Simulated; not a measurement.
# SnS₂: the best doping with electrons

Berndtite-2T (SnS₂) in the trigonal space group P3̄m1; a = 3.639 Å and c = 5.868 Å, at 300 K. The bands were computed in the unnamed code with r²SCAN and spin–orbit coupling on 18 × 18 × 8 k-points. The curves assume rigid bands and one relaxation time τ for all carriers. The cell is the measured one.

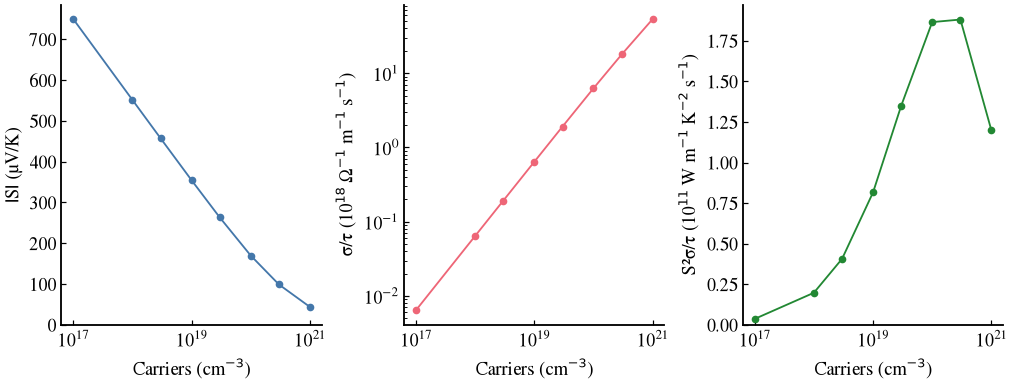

|S| falls with doping while the conductivity rises, so their combination S²σ has a best doping. Of the dopings shown, 3 × 10²⁰ cm⁻³ gives the largest S²σ/τ, 1.88 × 10¹¹ W m⁻¹ K⁻² s⁻¹, with |S| = 99 µV/K. To turn this into a power factor one needs τ, which these bands don't give: with τ = 10 fs it would be 19 µW cm⁻¹ K⁻². Dopants may not dissolve in such amounts.

Measured cost of this study's runs, whether or not they are used above (SnS2, 3 atoms), all on 4 threads of Arm Neoverse V2, shared host:

| program | run | level | k-mesh | cutoff | dense mesh | runs | wall time |
| --- | --- | --- | --- | --- | --- | --- | --- |
| unnamed code | SCF | r2SCAN | 9×9×6 | 500 eV | – | 1 | 2.9 s |
| unnamed code | SCF, dense-mesh levels and bands, from a saved state | r2SCAN | 9×9×6 | 500 eV | 18×18×8 | 1 | 8.4 s |
| unnamed code | SCF and states at listed k-points, from a saved state | r2SCAN | 9×9×6 | 500 eV | – | 3 | 3 to 6.6 s each |
| BoltzTraP2 | BoltzTraP2 interpolation and integration | r2SCAN | – | – | 18×18×8 | 1 | 3.5 s |
| unnamed code | relaxation of atoms and states at listed k-points | r2SCAN | 9×9×4 | 500 eV | – | 6 | 8 to 17 s each |
| unnamed code | SCF | r2SCAN, spin-orbit | 9×9×6 | 500 eV | – | 1 | 17 s |
| unnamed code | SCF, dense-mesh levels and bands, from a saved state | r2SCAN, spin-orbit | 9×9×6 | 500 eV | 18×18×8 | 1 | 90 s |
| unnamed code | SCF and states at listed k-points, from a saved state | r2SCAN, spin-orbit | 9×9×6 | 500 eV | – | 3 | 23 to 65 s each |
